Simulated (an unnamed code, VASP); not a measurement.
## Cross-check of Sb2Pt (Geversite) between VASP and the unnamed code

Wanted: the spread between two codes on one cell, functional and k mesh.

Calculated with the unnamed code; plane waves, with VASP 6.6.1 beside it; single point at PBE.

### 1. Set-up

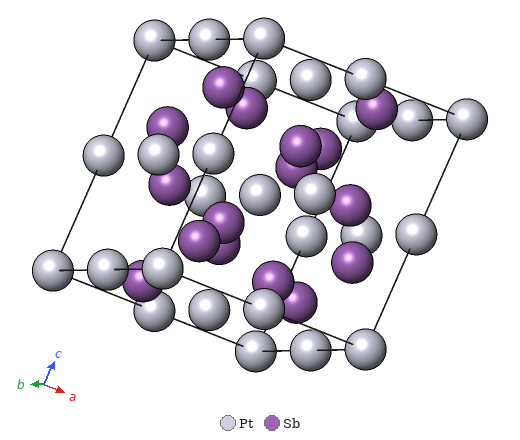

The cell as given, from a free direction (platinum light grey, antimony purple). Some periodic images of atoms are drawn too.

### 2. VASP: single point, PBE

A single point gives forces, pressure and levels at one fixed geometry, so differences don't come from the geometry; what else differs is listed under the comparison.

Lines of VASP's logs that name or quote its potential files are left out.

File INCAR:

```
SYSTEM = Sb2Pt
PREC = Normal
ENCUT = 300
EDIFF = 1E-05
NELM = 120
ISMEAR = 1
SIGMA = 0.2
LREAL = Auto
ALGO = Fast
GGA = PE
NBANDS = 104
LASPH = .TRUE.
LORBIT = 11
LWAVE = .FALSE.
LCHARG = .FALSE.
KPAR = 2
NCORE = 2
```

File POSCAR:

```
Sb2Pt
1.0
    0.0000000000      6.5460380674      6.5460380674
    6.5460380674      0.0000000000      6.5460380674
    6.5460380674      6.5460380674      0.0000000000
Pt Sb
8 16
Direct
    0.5000000000      0.0000000000      0.0000000000
    0.0000000000      0.5000000000      0.5000000000
    0.0000000000      0.0000000000      0.5000000000
    0.5000000000      0.5000000000      0.0000000000
    0.0000000000      0.5000000000      0.0000000000
    0.5000000000      0.0000000000      0.5000000000
    0.0000000000      0.0000000000      0.0000000000
    0.5000000000      0.5000000000      0.5000000000
    0.3124385079      0.5626844761      0.8124385080
    0.8124385079      0.0626844761      0.3124385079
    0.5626844761      0.8124385079      0.3124385080
    0.0626844761      0.3124385080      0.8124385079
    0.8124385080      0.3124385080      0.5626844761
    0.3124385080      0.8124385080      0.0626844761
    0.3124385080      0.3124385080      0.3124385079
    0.8124385080      0.8124385080      0.8124385079
    0.1875614921      0.9373155239      0.6875614920
    0.6875614920      0.4373155238      0.1875614920
    0.9373155239      0.6875614920      0.1875614920
    0.4373155239      0.1875614921      0.6875614920
    0.6875614920      0.1875614921      0.9373155238
    0.1875614921      0.6875614921      0.4373155238
    0.1875614921      0.1875614921      0.1875614920
    0.6875614921      0.6875614921      0.6875614920
```

File KPOINTS:

```
Automatic mesh
0
Gamma
3 3 3
0 0 0
```

The projector-augmented-wave data sets are Pt and Sb (PBE family, release 64).

The run is started by

```sh
mpirun -np 4 vasp_std
```

Numbers of over 12 decimals in the logs are rounded to 6 here.

Output:

```text
[banner, memory and clock lines left out]
running    4 mpi-ranks, on    1 nodes
 distrk:  each k-point on    2 cores,    2 groups
 distr:  one band on    2 cores,    1 groups

 POSCAR found type information on POSCAR PtSb
 POSCAR found :  2 types and      24 ions
 LDA part: xc-table for (Slater+PW92), standard interpolation
 POSCAR, INCAR and KPOINTS ok, starting setup
 FFT: planning ... GRIDC
 FFT: planning ... GRID_SOFT
 FFT: planning ... GRID
 WAVECAR not read
 entering main loop
       N       E                     dE             d eps       ncg     rms          rms(c)
DAV:   1     0.681655199118E+03    0.68166E+03   -0.44095E+04   832   0.832E+02
DAV:   2    -0.771473494146E+02   -0.75880E+03   -0.71385E+03   960   0.197E+02
DAV:   3    -0.128977416857E+03   -0.51830E+02   -0.50186E+02   984   0.527E+01
DAV:   4    -0.130172853095E+03   -0.11954E+01   -0.11802E+01   984   0.809E+00
DAV:   5    -0.130200609031E+03   -0.27756E-01   -0.27719E-01   952   0.129E+00    0.227E+01
RMM:   6    -0.127569247234E+03    0.26314E+01   -0.18266E+01   832   0.108E+01    0.103E+01
RMM:   7    -0.126662562664E+03    0.90668E+00   -0.22937E+00   844   0.390E+00    0.613E+00
RMM:   8    -0.126509295754E+03    0.15327E+00   -0.46794E-01   879   0.179E+00    0.101E+00
RMM:   9    -0.126493743728E+03    0.15552E-01   -0.11192E-01   917   0.915E-01    0.463E-01
RMM:  10    -0.126496397464E+03   -0.26537E-02   -0.20192E-02   950   0.407E-01    0.227E-01
RMM:  11    -0.126496127600E+03    0.26986E-03   -0.12077E-02   914   0.275E-01    0.937E-02
RMM:  12    -0.126496110181E+03    0.17419E-04   -0.28013E-03   933   0.143E-01    0.570E-02
RMM:  13    -0.126496092502E+03    0.17679E-04   -0.80220E-04   992   0.648E-02    0.102E-02
RMM:  14    -0.126496110924E+03   -0.18422E-04   -0.18749E-04   995   0.309E-02    0.897E-03
RMM:  15    -0.126496113900E+03   -0.29752E-05   -0.25757E-05   645   0.122E-02
   1 F= -.12649611E+03 E0= -.12649325E+03  d E =-.858093E-02
```

Hardware: 4 MPI ranks of AMD EPYC 9R45 (Zen 5), shared host.

From OUTCAR (step 2):

```text
ion  position               nearest neighbor table
   1  0.500  0.000  0.000-  14 2.71  23 2.71  21 2.71  20 2.71  11 2.71  16 2.71
   2  0.000  0.500  0.500-  12 2.71  13 2.71  24 2.71  19 2.71  15 2.71  22 2.71
   3  0.000  0.000  0.500-  16 2.71  22 2.71  17 2.71  13 2.71  23 2.71  10 2.71
   4  0.500  0.500  0.000-  18 2.71  15 2.71  21 2.71  14 2.71   9 2.71  24 2.71
   5  0.000  0.500  0.000-   9 2.71  19 2.71  23 2.71  12 2.71  16 2.71  18 2.71
   6  0.500  0.000  0.500-  10 2.71  17 2.71  24 2.71  11 2.71  20 2.71  15 2.71
   7  0.000  0.000  0.000-  10 2.71  12 2.71  14 2.71  17 2.71  19 2.71  21 2.71
   8  0.500  0.500  0.500-  11 2.71  20 2.71  22 2.71   9 2.71  13 2.71  18 2.71
   9  0.312  0.563  0.812-   5 2.71   4 2.71   8 2.71  17 2.83  23 3.66  19 3.66  20 3.66  21 3.66
                            22 3.66  24 3.66
  10  0.812  0.063  0.312-   6 2.71   7 2.71   3 2.71  18 2.83  24 3.66  21 3.66  19 3.66  20 3.66
                            22 3.66  23 3.66
  11  0.563  0.812  0.312-   8 2.71   6 2.71   1 2.71  19 2.83  22 3.66  17 3.66  23 3.66  24 3.66
                            18 3.66  21 3.66
  12  0.063  0.312  0.812-   2 2.71   5 2.71   7 2.71  20 2.83  24 3.66  17 3.66  18 3.66  21 3.66
                            22 3.66  23 3.66
  13  0.812  0.312  0.563-   2 2.71   3 2.71   8 2.71  21 2.83  19 3.66  20 3.66  17 3.66  23 3.66
                            24 3.66  18 3.66
  14  0.312  0.812  0.063-   1 2.71   4 2.71   7 2.71  22 2.83  18 3.66  20 3.66  17 3.66  23 3.66
                            24 3.66  19 3.66
  15  0.312  0.312  0.312-   4 2.71   2 2.71   6 2.71  23 2.83  18 3.66  21 3.66  19 3.66  17 3.66
                            20 3.66  22 3.66
  16  0.812  0.812  0.812-   3 2.71   1 2.71   5 2.71  24 2.83  19 3.66  21 3.66  22 3.66  20 3.66
                            17 3.66  18 3.66
  17  0.188  0.937  0.688-   6 2.71   3 2.71   7 2.71   9 2.83  11 3.66  12 3.66  13 3.66  14 3.66
                            15 3.66  16 3.66
  18  0.688  0.437  0.188-   4 2.71   8 2.71   5 2.71  10 2.83  15 3.66  14 3.66  12 3.66  11 3.66
                            16 3.66  13 3.66
  19  0.937  0.688  0.188-   5 2.71   2 2.71   7 2.71  11 2.83   9 3.66  13 3.66  10 3.66  15 3.66
                            16 3.66  14 3.66
  20  0.437  0.188  0.688-   8 2.71   6 2.71   1 2.71  12 2.83   9 3.66  10 3.66  13 3.66  14 3.66
                            15 3.66  16 3.66
  21  0.688  0.188  0.937-   4 2.71   1 2.71   7 2.71  13 2.83   9 3.66  10 3.66  15 3.66  16 3.66
                            12 3.66  11 3.66
  22  0.188  0.688  0.437-   3 2.71   8 2.71   2 2.71  14 2.83  11 3.66   9 3.66  16 3.66  15 3.66
                            12 3.66  10 3.66
  23  0.188  0.188  0.188-   1 2.71   5 2.71   3 2.71  15 2.83   9 3.66  13 3.66  14 3.66  11 3.66
                            12 3.66  10 3.66
  24  0.688  0.688  0.688-   2 2.71   6 2.71   4 2.71  16 2.83  10 3.66  12 3.66  13 3.66  14 3.66
                            11 3.66   9 3.66

  LATTYP: Found a face centered cubic cell.
 ALAT       =    13.0920761348

 Subroutine GETGRP returns: Found 24 space group operations
 (whereof  6 operations were pure point group operations)

The static configuration has the point symmetry S_6 .
 The point group associated with its full space group is T_h .

 Found      4 irreducible k-points:

   k-points           NKPTS =      4   k-points in BZ     NKDIM =      4   number of bands    NBANDS=    104

   dimension x,y,z NGX =    40 NGY =   40 NGZ =   40
   dimension x,y,z NGXF=    80 NGYF=   80 NGZF=   80

   ENCUT  =  300.0 eV  22.05 Ry    4.70 a.u.  13.07 13.07 13.07*2*pi/ulx,y,z

   NELECT =     160.0000    total number of electrons

 k-points in reciprocal lattice and weights: Automatic mesh
   0.00000000  0.00000000  0.00000000       0.037
   0.33333333  0.00000000  0.00000000       0.296
   0.33333333  0.33333333  0.00000000       0.222
  -0.33333333  0.33333333  0.00000000       0.444

 average (electrostatic) potential at core
       1 -65.8332       2 -65.8332       3 -65.8332       4 -65.8332       5 -65.8332
       6 -65.8332       7 -65.8332       8 -65.8332       9 -84.2184      10 -84.2184
      11 -84.2184      12 -84.2184      13 -84.2184      14 -84.2184      15 -84.2184
      16 -84.2184      17 -84.2184      18 -84.2184      19 -84.2184      20 -84.2184
      21 -84.2184      22 -84.2184      23 -84.2184      24 -84.2184

 E-fermi :   8.6822

 k-point     1 :       0.0000    0.0000    0.0000
  band No.  band energies     occupation
    ...
     83       8.4884      2.04319
     84       8.4884      2.04319
     85       8.6199      1.50004
     86       8.6199      1.50003
     87       8.6199      1.50003
     88       9.6498     -0.00000
     89      11.1657     -0.00000
     90      11.1657     -0.00000
     91      11.1657     -0.00000
     92      11.1657     -0.00000
    ...

 k-point     2 :       0.3333    0.0000    0.0000
  band No.  band energies     occupation
    ...
     76       7.9802      2.00001
     77       8.0206      2.00003
     78       8.0206      2.00003
     79       8.1365      2.00079
     80       8.1365      2.00079
     81       8.9626     -0.06339
     82       9.0717     -0.01888
     83       9.2786     -0.00021
     84       9.2786     -0.00021
     85       9.9114     -0.00000
    ...

 k-point     3 :       0.3333    0.3333    0.0000
  band No.  band energies     occupation
    ...
     76       7.9406      2.00000
     77       7.9406      2.00000
     78       7.9406      2.00000
     79       7.9406      2.00000
     80       8.3995      2.06254
     81       9.0637     -0.02130
     82       9.1028     -0.01130
     83       9.2677     -0.00028
     84       9.7372     -0.00000
     85       9.7372     -0.00000
    ...

  Total        0.4464951      0.4464951      0.4464951      0.0000000      0.0000000      0.0000000
  in kB        1.2751514      1.2751514      1.2751514      0.0000000      0.0000000      0.0000000
  external PRESSURE =       1.2751514 kB  Pullay stress =       0.0000000 kB

  energy-cutoff  :      300.00
  volume of cell :      561.00
      direct lattice vectors                 reciprocal lattice vectors
     0.000000000  6.546038067  6.546038067    -0.076382079  0.076382079  0.076382079
     6.546038067  0.000000000  6.546038067     0.076382079 -0.076382079  0.076382079
     6.546038067  6.546038067  0.000000000     0.076382079  0.076382079 -0.076382079

 POSITION                                       TOTAL-FORCE (eV/Angst)
 -----------------------------------------------------------------------------------
      0.00000      3.27302      3.27302        -0.000000     -0.000000     -0.000000
      6.54604      3.27302      3.27302        -0.000000     -0.000000     -0.000000
      3.27302      3.27302      0.00000        -0.000000     -0.000000     -0.000000
      3.27302      3.27302      6.54604         0.000000     -0.000000     -0.000000
      3.27302      0.00000      3.27302         0.000000     -0.000000     -0.000000
      3.27302      6.54604      3.27302         0.000000     -0.000000     -0.000000
      0.00000      0.00000      0.00000        -0.000000     -0.000000     -0.000000
      6.54604      6.54604      6.54604         0.000000     -0.000000     -0.000000
      9.00161      7.36349      5.72859        -0.039756      0.039756     -0.039756
      2.45557      7.36349      5.72859        -0.039756      0.039756     -0.039756
      7.36349      5.72859      9.00161         0.039756     -0.039756     -0.039756
      7.36349      5.72859      2.45557         0.039756     -0.039756     -0.039756
      5.72859      9.00161      7.36349        -0.039756     -0.039756      0.039756
      5.72859      2.45557      7.36349        -0.039756     -0.039756      0.039756
      4.09047      4.09047      4.09047         0.039756      0.039756      0.039756
     10.63651     10.63651     10.63651         0.039756      0.039756      0.039756
     10.63651      5.72859      7.36349         0.039756     -0.039756      0.039756
      4.09047      5.72859      7.36349         0.039756     -0.039756      0.039756
      5.72859      7.36349     10.63651        -0.039756      0.039756      0.039756
      5.72859      7.36349      4.09047        -0.039756      0.039756      0.039756
      7.36349     10.63651      5.72859         0.039756      0.039756     -0.039756
      7.36349      4.09047      5.72859         0.039756      0.039756     -0.039756
      2.45557      2.45557      2.45557        -0.039756     -0.039756     -0.039756
      9.00161      9.00161      9.00161        -0.039756     -0.039756     -0.039756
 -----------------------------------------------------------------------------------
    total drift:                                0.000000      0.000000     -0.000000

  FREE ENERGIE OF THE ION-ELECTRON SYSTEM (eV)
  ---------------------------------------------------
  free  energy   TOTEN  =      -126.4961138996 eV

  energy  without entropy=     -126.4875329661  energy(sigma->0) =     -126.49325359

 total charge
# of ion       s       p       d       tot
------------------------------------------
    1        0.679   0.637   8.059   9.374
    2        0.679   0.637   8.059   9.374
    3        0.679   0.637   8.059   9.374
    4        0.679   0.637   8.059   9.374
    5        0.679   0.637   8.059   9.374
    6        0.679   0.637   8.059   9.374
    7        0.679   0.637   8.059   9.374
    8        0.679   0.637   8.059   9.374
    9        1.154   1.188   0.057   2.399
   10        1.154   1.188   0.057   2.399
   11        1.154   1.188   0.057   2.399
   12        1.154   1.188   0.057   2.399
   13        1.154   1.188   0.057   2.399
   14        1.154   1.188   0.057   2.399
   15        1.154   1.188   0.057   2.399
   16        1.154   1.188   0.057   2.399
   17        1.154   1.188   0.057   2.399
   18        1.154   1.188   0.057   2.399
   19        1.154   1.188   0.057   2.399
   20        1.154   1.188   0.057   2.399
   21        1.154   1.188   0.057   2.399
   22        1.154   1.188   0.057   2.399
   23        1.154   1.188   0.057   2.399
   24        1.154   1.188   0.057   2.399
--------------------------------------------------
tot         23.898  24.097  65.381 113.376

[... 1 further part left out ...]
```

The run ends at a pressure of 0.13 GPa, with forces up to 0.069 eV/Å.

[end of part 1 of 2]

[Lines on the potential files, build, host, timing and source positions are cut from VASP's logs without a mark.]

[Logs are printed without paths, hosts, clocks, repeated set-up lines and the standing remarks that a program may print on its own settings, such as how far it seeks lower states.]

[Hosts, paths, dates, database ids (printed as entryN), source tags and the programs' standing remarks are cut or masked in the printed files.]
